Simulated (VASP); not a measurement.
**Quasiparticle energies of Germanium in VASP**

Wanted: how far GW moves the Kohn-Sham levels of Germanium. The cell has space group Fd-3m. The start is a cell from a database of measured crystal structures.

Main program and level: VASP 6.6.1; LDA; plane waves and PAW (Ge_d_GW), in the first sound run; inputs show where later runs differ.

## 1. The starting structure

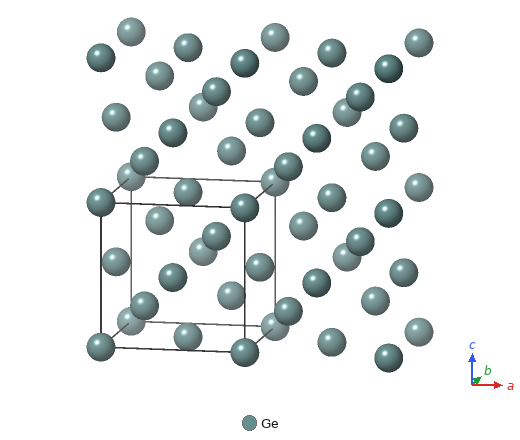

Start, viewed slightly off an axis; germanium teal. 2×1×2 cells are drawn. This picture shows the conventional cell, with its axes. Some periodic images of atoms are drawn too.

Coordinates:

```
Ge
1.0
     0.00000    2.82891    2.82891
     2.82891    0.00000    2.82891
     2.82891    2.82891    0.00000
Ge
2
Direct
  0.75000 0.75000 0.75000
  0.50000 0.50000 0.50000
```

## 2. Ground state

The orbitals come from a self-consistent LDA run with a tight EDIFF and a narrow smearing. KPOINTS_OPT adds the bands along a path, which shows whether the mesh holds the band edges.

The input, INCAR:

```
SYSTEM = Ge
PREC = Accurate
ENCUT = 400
EDIFF = 1E-08
NELM = 100
ISMEAR = 0
SIGMA = 0.01
LREAL = .FALSE.
ALGO = Normal
GGA = CA
NBANDS = 20
LORBIT = 11
LWAVE = .TRUE.
LCHARG = .FALSE.
KPAR = 4
```

The input, POSCAR:

```
Ge
1.0
    0.0000000000      2.8289100000      2.8289100000
    2.8289100000      0.0000000000      2.8289100000
    2.8289100000      2.8289100000      0.0000000000
Ge
2
Direct
    0.7500000000      0.7500000000      0.7500000000
    0.5000000000      0.5000000000      0.5000000000
```

The input, KPOINTS:

```
Automatic mesh
0
Gamma
6 6 6
0 0 0
```

The input, KPOINTS_OPT:

```
Line mode
12
Line-mode
Reciprocal
  0.00000000   0.00000000   0.00000000 GAMMA
  0.50000000   0.00000000   0.50000000 X

  0.50000000   0.00000000   0.50000000 X
  0.50000000   0.25000000   0.75000000 W

  0.50000000   0.25000000   0.75000000 W
  0.37500000   0.37500000   0.75000000 K

  0.37500000   0.37500000   0.75000000 K
  0.00000000   0.00000000   0.00000000 GAMMA

  0.00000000   0.00000000   0.00000000 GAMMA
  0.50000000   0.50000000   0.50000000 L

  0.50000000   0.50000000   0.50000000 L
  0.62500000   0.25000000   0.62500000 U

  0.62500000   0.25000000   0.62500000 U
  0.50000000   0.25000000   0.75000000 W

  0.50000000   0.25000000   0.75000000 W
  0.50000000   0.50000000   0.50000000 L

  0.50000000   0.50000000   0.50000000 L
  0.37500000   0.37500000   0.75000000 K

  0.62500000   0.25000000   0.62500000 U
  0.50000000   0.00000000   0.50000000 X
```

PAW data sets: Ge_d_GW (LDA family, release 64).

Command:

```
> mpirun -np 4 vasp_std
```

The program printed:

```text
[banner, memory and clock lines left out]
running    4 mpi-ranks, on    1 nodes
 distrk:  each k-point on    1 cores,    4 groups
 distr:  one band on    1 cores,    1 groups

 POSCAR found type information on POSCAR Ge
 POSCAR found :  1 types and       2 ions
 LDA part: xc-table for (Slater(with rela. corr.)+CA(PZ))
 , standard interpolation
 POSCAR, INCAR and KPOINTS ok, starting setup
 FFT: planning ... GRIDC
 FFT: planning ... GRID_SOFT
 FFT: planning ... GRID
 WAVECAR not read
 entering main loop
       N       E                     dE             d eps       ncg     rms          rms(c)
DAV:   1     0.222095329717E+03    0.22210E+03   -0.13790E+04   660   0.295E+03
DAV:   2     0.294529320887E+02   -0.19264E+03   -0.18918E+03   640   0.569E+02
DAV:   3    -0.648200339758E+01   -0.35935E+02   -0.35759E+02   740   0.176E+02
DAV:   4    -0.103965529425E+02   -0.39145E+01   -0.39134E+01   996   0.708E+01
DAV:   5    -0.104832637617E+02   -0.86711E-01   -0.86709E-01   740   0.100E+01    0.280E+00
DAV:   6    -0.103623122614E+02    0.12095E+00   -0.87320E-02   956   0.431E+00    0.164E+00
DAV:   7    -0.103007369720E+02    0.61575E-01   -0.71862E-02   828   0.245E+00    0.124E-01
DAV:   8    -0.103012571631E+02   -0.52019E-03   -0.50715E-03   896   0.944E-01    0.747E-02
DAV:   9    -0.103013666461E+02   -0.10948E-03   -0.19926E-04   744   0.843E-02    0.227E-02
DAV:  10    -0.103013629526E+02    0.36935E-05   -0.16802E-05   772   0.361E-02    0.509E-03
DAV:  11    -0.103013629887E+02   -0.36040E-07   -0.21030E-06   940   0.898E-03    0.153E-03
DAV:  12    -0.103013629714E+02    0.17229E-07   -0.22751E-07   880   0.609E-03    0.223E-04
DAV:  13    -0.103013629750E+02   -0.35861E-08   -0.38954E-09   484   0.683E-04
   1 F= -.10301363E+02 E0= -.10301327E+02  d E =-.714177E-04
 Start KPOINTS_OPT (optional k-point list driver)
k-point batch [1-16\120]
       N       E                     dE             ncg
DAV:   1    -0.369821423148E+04   -0.12331E+05      664
DAV:   2    -0.674566726193E+04   -0.30475E+04      644
DAV:   3    -0.732218813550E+04   -0.57652E+03      760
DAV:   4    -0.738300598740E+04   -0.60818E+02      992
DAV:   5    -0.738415650480E+04   -0.11505E+01      760
DAV:   6    -0.738420632882E+04   -0.49824E-01      988
DAV:   7    -0.738420695603E+04   -0.62722E-03      772
DAV:   8    -0.738420698302E+04   -0.26986E-04      992
DAV:   9    -0.738420698337E+04   -0.35160E-06      780
DAV:  10    -0.738420698338E+04   -0.12510E-07      520
DAV:  11    -0.738420698339E+04   -0.23201E-08      468
[...]
k-point batch [113-120\120]
       N       E                     dE             ncg
DAV:   1     0.541365026007E+04   -0.93132E+04      320
DAV:   2     0.388189549948E+04   -0.15318E+04      320
DAV:   3     0.360706773150E+04   -0.27483E+03      384
DAV:   4     0.357936897076E+04   -0.27699E+02      504
DAV:   5     0.357903060882E+04   -0.33836E+00      380
DAV:   6     0.357901591546E+04   -0.14693E-01      504
DAV:   7     0.357901580067E+04   -0.11479E-03      376
DAV:   8     0.357901579565E+04   -0.50129E-05      492
DAV:   9     0.357901579561E+04   -0.40974E-07      364
DAV:  10     0.357901579561E+04   -0.16589E-08      248
 writing wavefunctions
```

Run time: 8 s. Hardware: 4 MPI ranks of Intel Xeon 6975P-C (Granite Rapids), shared host; peak memory 0.53 GiB; 30 s of CPU time.

The logs omit lines about the potential files and the build; timing stands in the text.

From OUTCAR (step 2):

```text
ion  position               nearest neighbor table
   1  0.750  0.750  0.750-   2 2.45   2 2.45   2 2.45   2 2.45
   2  0.500  0.500  0.500-   1 2.45   1 2.45   1 2.45   1 2.45

  LATTYP: Found a face centered cubic cell.
 ALAT       =     5.6578200000

 Subroutine GETGRP returns: Found 48 space group operations
 (whereof 24 operations were pure point group operations)

The static configuration has the point symmetry T_d .
 The point group associated with its full space group is O_h .

 Found     16 irreducible k-points:

   k-points           NKPTS =     16   k-points in BZ     NKDIM =     16   number of bands    NBANDS=     20

   dimension x,y,z NGX =    28 NGY =   28 NGZ =   28
   dimension x,y,z NGXF=    56 NGYF=   56 NGZF=   56

   ENCUT  =  400.0 eV  29.40 Ry    5.42 a.u.   6.52  6.52  6.52*2*pi/ulx,y,z

   NELECT =      28.0000    total number of electrons

 k-points in reciprocal lattice and weights: Automatic mesh
   0.00000000  0.00000000  0.00000000       0.005
   0.16666667  0.00000000  0.00000000       0.037
   0.33333333  0.00000000  0.00000000       0.037
   0.50000000  0.00000000  0.00000000       0.019
   0.16666667  0.16666667  0.00000000       0.028
   0.33333333  0.16666667  0.00000000       0.111
   0.50000000  0.16666667  0.00000000       0.111
  -0.33333333  0.16666667  0.00000000       0.111
  -0.16666667  0.16666667  0.00000000       0.056
[...]
-0.33333333  0.33333333  0.16666667       0.111
  -0.33333333  0.50000000  0.16666667       0.056

 average (electrostatic) potential at core
       1 -35.1334       2 -35.1334

 E-fermi :   2.7801

 k-point     1 :       0.0000    0.0000    0.0000
  band No.  band energies     occupation
    ...
     11     -10.0403      2.00000
     12       2.6237      2.00000
     13       2.7771      1.33334
     14       2.7771      1.33333
     15       2.7771      1.33333
     16       5.2964      0.00000
     17       5.2964      0.00000
     18       5.2964      0.00000
     19       8.9661      0.00000
     20      12.3472      0.00000

 k-point     2 :       0.1667    0.0000    0.0000
  band No.  band energies     occupation
    ...
     10     -21.9636      2.00000
     11      -9.7044      2.00000
     12      -0.4527      2.00000
     13       2.2502      2.00000
     14       2.2502      2.00000
     15       3.6202      0.00000
     16       5.9925      0.00000
     17       5.9925      0.00000
     18       6.8450      0.00000
     19      10.3989      0.00000
    ...

 k-point     3 :       0.3333    0.0000    0.0000
  band No.  band energies     occupation
    ...
     10     -21.9534      2.00000
     11      -8.7727      2.00000
     12      -3.3661      2.00000
     13       1.6012      2.00000
     14       1.6012      2.00000
     15       3.0669      0.00000
     16       6.5292      0.00000
     17       6.5292      0.00000
     18       9.6658      0.00000
     19      10.4534      0.00000
    ...

  Total       -0.3968593     -0.3968593     -0.3968593     -0.0000000     -0.0000000      0.0000000
  in kB      -14.0429953    -14.0429953    -14.0429953     -0.0000000     -0.0000000      0.0000000
  external PRESSURE =     -14.0429953 kB  Pullay stress =       0.0000000 kB

  energy-cutoff  :      400.00
  volume of cell :       45.28
      direct lattice vectors                 reciprocal lattice vectors
     0.000000000  2.828910000  2.828910000    -0.176746521  0.176746521  0.176746521
     2.828910000  0.000000000  2.828910000     0.176746521 -0.176746521  0.176746521
     2.828910000  2.828910000  0.000000000     0.176746521  0.176746521 -0.176746521

 POSITION                                       TOTAL-FORCE (eV/Angst)
 -----------------------------------------------------------------------------------
      4.24336      4.24336      4.24336         0.000000      0.000000      0.000000
      2.82891      2.82891      2.82891        -0.000000     -0.000000     -0.000000
 -----------------------------------------------------------------------------------
    total drift:                                0.000000      0.000000      0.000000

  FREE ENERGIE OF THE ION-ELECTRON SYSTEM (eV)
  ---------------------------------------------------
  free  energy   TOTEN  =       -10.3013629750 eV

  energy  without entropy=      -10.3012915573  energy(sigma->0) =      -10.30132727

 total charge
# of ion       s       p       d       tot
------------------------------------------
    1        1.107   1.227   9.965  12.299
    2        1.107   1.227   9.965  12.299
--------------------------------------------------
tot          2.214   2.454  19.931  24.598

[... 3 further parts left out ...]
```

The k-mesh is coarse for a metal.

Numbers from this step:

```
free energy (TOTEN) : -10.30 eV
Fermi energy        : 2.780 eV
pressure            : -1.404 GPa
```

The highest empty bands on the path are converged less tightly, to about 0.1 eV. Electronic bands along the path, in eV, zero at the Fermi level; # counts the bands kept:

```csv
point,#1,#2,#3,#4,#5,#6,#7,#8
Γ,-12.82,-0.16,0.00,0.00,0.00,2.52,2.52,2.52
X,-8.94,-8.94,-3.10,-3.10,0.66,0.66,9.39,9.39
W,-8.84,-8.84,-3.94,-3.94,4.24,4.24,4.66,4.66
K,-9.41,-8.35,-4.38,-2.65,1.07,4.01,7.09,7.32
Γ,-12.82,-0.16,0.00,0.00,0.00,2.52,2.52,2.52
L,-10.73,-7.66,-1.42,-1.42,0.06,3.72,3.72,6.95
U,-9.41,-8.35,-4.38,-2.65,1.07,4.01,7.09,7.32
W,-8.84,-8.84,-3.94,-3.94,4.24,4.24,4.66,4.66
L,-10.73,-7.66,-1.42,-1.42,0.06,3.72,3.72,6.95
K,-9.41,-8.35,-4.38,-2.65,1.07,4.01,7.09,7.32
jump to U,-9.41,-8.35,-4.38,-2.65,1.07,4.01,7.09,7.32
X,-8.94,-8.94,-3.10,-3.10,0.66,0.66,9.39,9.39
```

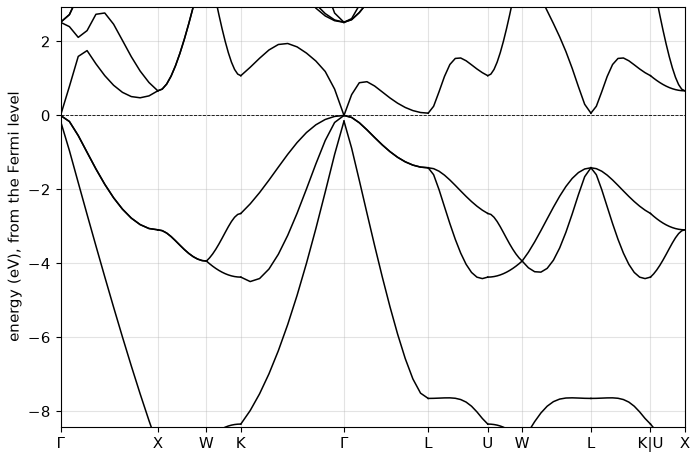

Electronic bands along the path.

Of the bands kept, 1 crosses the Fermi level on this path.

## 3. Orbitals for a start with a gap

A hybrid converges faster from good orbitals, so a cheap LDA run writes WAVECAR first.

INCAR, as its differences from that of step 2:

```diff
@@ -3,3 +3,3 @@
 ENCUT = 400
-EDIFF = 1E-08
+EDIFF = 1E-05
 NELM = 100
```

POSCAR is that of step 2.

KPOINTS is that of step 2.

Command:

```
> mpirun -np 4 vasp_std
```

The program printed:

```text
[... set-up lines as in an earlier step ...]
 entering main loop
       N       E                     dE             d eps       ncg     rms          rms(c)
[... 8 cycles as in an earlier step ...]
DAV:   9    -0.103013665483E+02   -0.10939E-03   -0.19828E-04   648   0.843E-02    0.227E-02
DAV:  10    -0.103013629192E+02    0.36291E-05   -0.17383E-05   604   0.411E-02
   1 F= -.10301363E+02 E0= -.10301327E+02  d E =-.714177E-04
 writing wavefunctions
```

It took 2 s on 4 MPI ranks; peak memory 0.5 GiB; 6 s of CPU time.

OUTCAR, selected parts (step 3):

```text
 Found     16 irreducible k-points:

   NELECT =      28.0000    total number of electrons

 E-fermi :   2.7795

 k-point     1 :       0.0000    0.0000    0.0000
  band No.  band energies     occupation
    ...
     11     -10.0409      2.00000
     12       2.6228      2.00000
     13       2.7764      1.33337
     14       2.7764      1.33337
     15       2.7764      1.33326
     16       5.2960      0.00000
     17       5.2960      0.00000
     18       5.2960      0.00000
     19       8.9657      0.00000
     20      12.3470      0.00000

 k-point     2 :       0.1667    0.0000    0.0000
  band No.  band energies     occupation
    ...
     10     -21.9648      2.00000
     11      -9.7050      2.00000
     12      -0.4534      2.00000
     13       2.2496      2.00000
     14       2.2496      2.00000
     15       3.6196      0.00000
     16       5.9920      0.00000
     17       5.9920      0.00000
     18       6.8444      0.00000
     19      10.3985      0.00000
    ...

  Total       -0.4370120     -0.4370120     -0.4370120      0.0000000      0.0000000     -0.0000000
  in kB      -15.4638103    -15.4638103    -15.4638103      0.0000000      0.0000000     -0.0000000
  external PRESSURE =     -15.4638103 kB  Pullay stress =       0.0000000 kB

  FREE ENERGIE OF THE ION-ELECTRON SYSTEM (eV)
  ---------------------------------------------------
  free  energy   TOTEN  =       -10.3013629192 eV

  energy  without entropy=      -10.3012915014  energy(sigma->0) =      -10.30132721

 total charge
# of ion       s       p       d       tot
------------------------------------------
    1        1.107   1.227   9.965  12.299
    2        1.107   1.227   9.965  12.299
--------------------------------------------------
tot          2.214   2.454  19.931  24.599

[... 10 parts as in an earlier step ...]

[... 5 further parts left out ...]
```

Numbers from this step:

* pressure: -1.546 GPa

The run ends at a pressure of -1.55 GPa.

## 4. A start with a gap

This step: HSE06; plane waves and PAW (Ge_d_GW) (VASP 6.6.1).

The start has no gap on this mesh, and GW would treat it as a metal, so HSE06 supplies the orbitals. EDIFF is tight for accurate orbitals, and a narrow smearing avoids fractional occupations.

The input, INCAR:

```
SYSTEM = Ge
PREC = Accurate
ENCUT = 400
EDIFF = 1E-08
NELM = 100
ISMEAR = 0
SIGMA = 0.01
LREAL = .FALSE.
ALGO = Normal
LHFCALC = .TRUE.
AEXX = 0.25
GGA = PE
HFSCREEN = 0.2
LASPH = .TRUE.
NBANDS = 20
PRECFOCK = Fast
LORBIT = 11
LWAVE = .TRUE.
LCHARG = .FALSE.
KPAR = 4
```

POSCAR is that of step 3.

KPOINTS is that of step 3.

The WAVECAR or CHGCAR of an earlier step is read.

Command:

```
> mpirun -np 4 vasp_std
```

The program printed:

```text
[banner, memory and clock lines left out]
running    4 mpi-ranks, on    1 nodes
 distrk:  each k-point on    1 cores,    4 groups
 distr:  one band on    1 cores,    1 groups

 POSCAR found type information on POSCAR Ge
 POSCAR found :  1 types and       2 ions
|                                                                             |
|               ----> ADVICE to this user running VASP <----                  |
|                                                                             |
|     You enforced a specific xc type in the INCAR file but a different       |
|     [... a line on the potential file left out ...]
|     I HOPE YOU KNOW WHAT YOU ARE DOING!                                     |
|                                                                             |

 LDA part: xc-table for (Slater+PW92), standard interpolation
 found WAVECAR, reading the header
 POSCAR, INCAR and KPOINTS ok, starting setup
 FFT: planning ... GRIDC
 FFT: planning ... GRID_SOFT
 FFT: planning ... GRID
 reading WAVECAR
 the WAVECAR file was read successfully
 initial charge from wavefunction
 entering main loop
       N       E                     dE             d eps       ncg     rms          rms(c)
DAV:   1    -0.106323802462E+02   -0.10632E+02   -0.20092E+00   852   0.290E+01    0.848E-01
DAV:   2    -0.106061320902E+02    0.26248E-01   -0.13899E-01   852   0.724E+00    0.419E-01
DAV:   3    -0.106020220035E+02    0.41101E-02   -0.18020E-02   836   0.296E+00    0.217E-01
DAV:   4    -0.106017192193E+02    0.30278E-03   -0.15023E-03   968   0.680E-01    0.126E-01
DAV:   5    -0.106015805286E+02    0.13869E-03   -0.87096E-05   772   0.127E-01    0.748E-02
DAV:   6    -0.106015267930E+02    0.53736E-04   -0.26086E-05   876   0.393E-02    0.445E-02
DAV:   7    -0.106015075726E+02    0.19220E-04   -0.86351E-06   832   0.212E-02    0.265E-02
DAV:   8    -0.106015005444E+02    0.70282E-05   -0.28234E-06   876   0.132E-02    0.159E-02
DAV:   9    -0.106014976935E+02    0.28509E-05   -0.10177E-06   824   0.787E-03    0.954E-03
DAV:  10    -0.106014971549E+02    0.53860E-06   -0.35171E-07   732   0.479E-03    0.575E-03
DAV:  11    -0.106014967698E+02    0.38507E-06   -0.13696E-07   652   0.289E-03    0.346E-03
DAV:  12    -0.106014966375E+02    0.13227E-06   -0.53165E-08   616   0.170E-03    0.209E-03
DAV:  13    -0.106014966420E+02   -0.44856E-08   -0.21534E-08   600   0.133E-03
   1 F= -.10601497E+02 E0= -.10601497E+02  d E =-.404951E-52
 writing wavefunctions
```

Wall time 4 min (4 MPI ranks); peak memory 0.98 GiB.

From OUTCAR (step 4):

```text
 Found     16 irreducible k-points:

   k-points           NKPTS =     16   k-points in BZ     NKDIM =    216   number of bands    NBANDS=     20

   NELECT =      28.0000    total number of electrons

  exchange ACFDT corr.  =         0.00000000  see jH, gK, PRB 81, 115126

 E-fermi :   2.8605

 k-point     1 :       0.0000    0.0000    0.0000
  band No.  band energies     occupation
    ...
     10     -25.1174      2.00000
     11     -11.3105      2.00000
     12       2.7550      2.00000
     13       2.7551      2.00000
     14       2.7551      2.00000
     15       3.5901      0.00000
     16       5.9850      0.00000
     17       5.9850      0.00000
     18       5.9850      0.00000
     19       9.9607      0.00000
    ...

 k-point     2 :       0.1667    0.0000    0.0000
  band No.  band energies     occupation
    ...
     10     -25.1053      2.00000
     11     -10.9381      2.00000
     12      -0.5409      2.00000
     13       2.2029      2.00000
     14       2.2029      2.00000
     15       4.3997      0.00000
     16       6.7260      0.00000
     17       6.7260      0.00000
     18       7.7199      0.00000
     19      11.4470      0.00000
    ...

 POSITION                                       TOTAL-FORCE (eV/Angst)
 -----------------------------------------------------------------------------------
      4.24336      4.24336      4.24336        -0.000000     -0.000000     -0.000000
      2.82891      2.82891      2.82891         0.000000      0.000000      0.000000
 -----------------------------------------------------------------------------------
    total drift:                                0.000000      0.000000      0.000000

  FREE ENERGIE OF THE ION-ELECTRON SYSTEM (eV)
  ---------------------------------------------------
  free  energy   TOTEN  =       -10.6014966420 eV

  energy  without entropy=      -10.6014966420  energy(sigma->0) =      -10.60149664

 total charge
# of ion       s       p       d       tot
------------------------------------------
    1        1.085   1.248   9.976  12.309
    2        1.085   1.248   9.976  12.309
--------------------------------------------------
tot          2.169   2.496  19.952  24.618

[... 8 parts as in an earlier step ...]

[... 5 further parts left out ...]
```

The gap is read on the k-mesh alone, so it is an upper bound where the band edges lie off the mesh. The PAW data sets were made with LDA, a small mismatch for this functional.

This step gave:

```yaml
free_energy_toten: -10.60 eV
fermi_energy: 2.861 eV
gap_on_the_k_mesh: 0.8067 eV
least_direct_gap_on_the_k_mesh: 0.835 eV
```

[end of part 1 of 3]

[Lines on the potential files, build, host, timing and source positions are cut from VASP's logs without a mark.]

[Logs are printed without paths, hosts, clocks, repeated set-up lines and the standing remarks that a program may print on its own settings, such as how far it seeks lower states.]

[Hosts, paths, dates, database ids (printed as entryN), source tags and the programs' standing remarks are cut or masked in the printed files.]

[Pressures printed for these runs are not shown converged in the cutoff: they can be off by several GPa and have the wrong sign.]

[In band tables of VASP the shares of atoms and orbitals are scaled to a sum of 1 inside the atoms' spheres.]
